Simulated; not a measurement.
# 1H-MoSe₂ monolayer stretched by 1 %: filled and empty states in two spectra

1H-MoSe₂ monolayer stretched by 1 %; a = 3.325 Å in the plane. Computed with PBEsol (a plane-wave cutoff of 420 eV and 12 × 12 × 1 k-points). Each shell's density of states is weighted with its atomic cross section and its angular factor (linearly polarised light, analyser at 0°) and broadened (Gaussian of 0.35 eV, Lorentzian of 0.1 eV). Atoms further below the surface count less. The inverse spectrum is the broadened density of empty states without matrix elements.

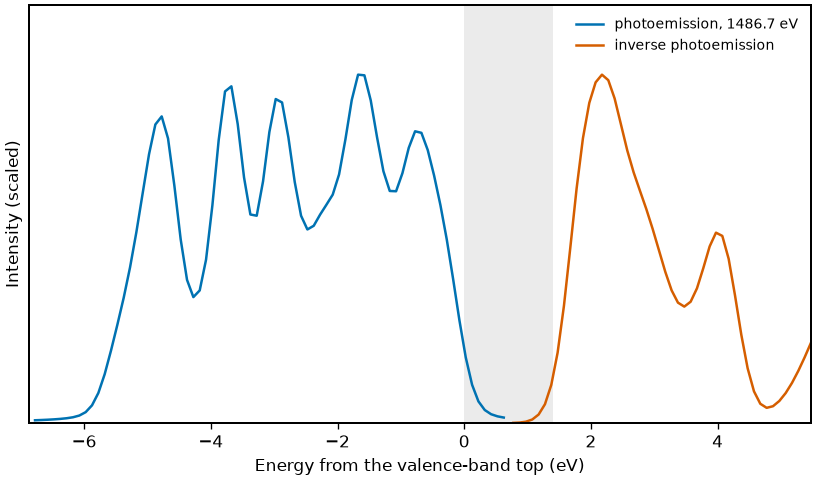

The levels leave a gap of 1.4 eV (shaded). Read at a tenth of each curve's maximum in the plot, the two spectra stand 1.2 eV apart: broadening carries the photoemission edge 0.1 eV into the gap. By the density of states the highest filled states are a mix of Mo 4d (56 %) and Se 4p (40 %); the lowest empty ones are mainly Mo 4d (62 %) with Se 4p (32 %). Weighted with their cross sections, the filled states in the plot are a mix of Se 4p (59 %) and Mo 4d (36 %).

PBEsol as a rule gives too small a gap.

Cost of the run (SCF, states at listed k-points and DOS, PBEsol, MoSe2, 3 atoms, k-mesh 12×12×1, cutoff 420 eV): 8.6 s of wall time on 4 threads of Arm Neoverse V1, shared host.
